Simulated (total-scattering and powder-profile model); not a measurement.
# Pair distribution function of ZnPS₃

ZnPS₃ in the monoclinic space group C2/m, with a = 6.011 Å, b = 10.410 Å, c = 7.493 Å and β = 105.4° (computed by DFT). Total scattering of X-rays by this structure would give the G(r) below, computed and cut at Q = 24 Å⁻¹.

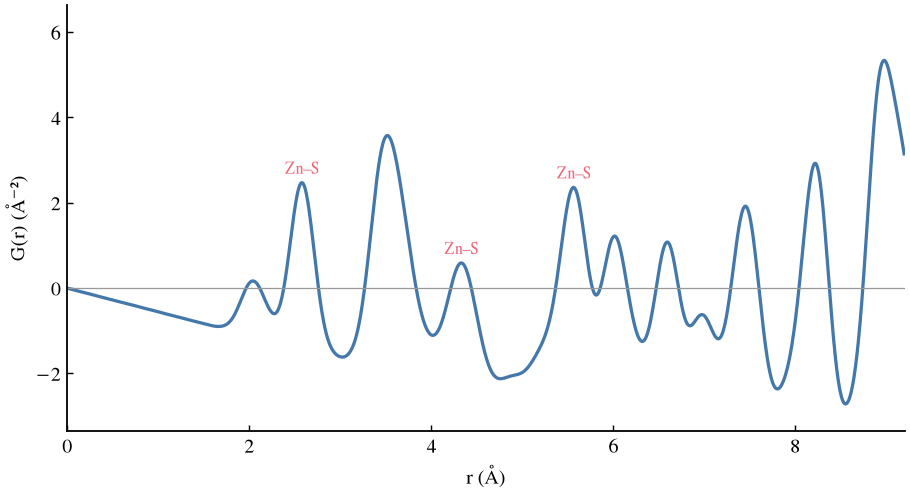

P–S pairs make the first peak, at 2.04 Å. In the structure P has three S neighbours at 2.04 Å. P–P pairs at 2.21 Å lie under the same peak or beside it. Next come Zn–S pairs at 2.58 Å. Below the first distance there are no pairs, so G(r) falls along −4πρ₀r, here with ρ₀ = 0.044 atoms/Å³. With X-rays a pair counts by the product of its electrons: Zn–Zn weighs 4.0 times as much as P–P.

| pair | distance (Å) | neighbours per first atom |
| --- | --- | --- |
| P–S | 2.04 | 3 |
| P–P | 2.21 | 1 |
| Zn–S | 2.58 | 6 |
| P–S | 3.36 | 3 |
| S–S | 3.42 to 3.49 | 6 |
| Zn–Zn | 3.47 | 3 |
| Zn–P | 3.64 | 6 |
